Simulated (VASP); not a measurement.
# Magnetic order in a calculation of Fe₃PO₇

Grattarolaite (Fe₃PO₇) in the trigonal space group R3m. Collinear spins, PBE+U in VASP. Arrows show the moments; their direction in space is only a way to draw them. Other atoms are drawn small. Thin lines mark a cell that repeats in the calculation.

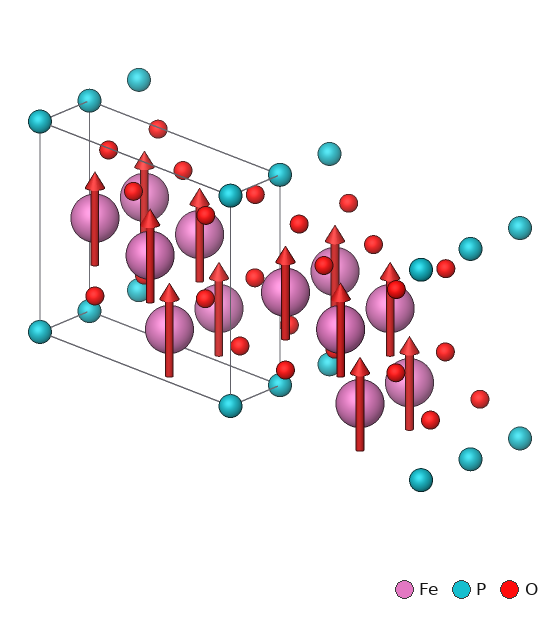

The Fe atoms carry 4.37 μB each, as VASP attributes them to the atoms. Weaker moments, up to 0.35 μB on O, have no arrow. All Fe moments point the same way: the order is ferromagnetic. One run doesn't tell whether another order has a lower energy.

Cost of the run (VASP, SCF, PBE+U, spin-polarised, Fe3PO7, 11 atoms, k-mesh 6×6×6, cutoff 480 eV): 62 s of wall time on 4 MPI ranks of Intel Xeon 6975P-C (Granite Rapids), shared host.
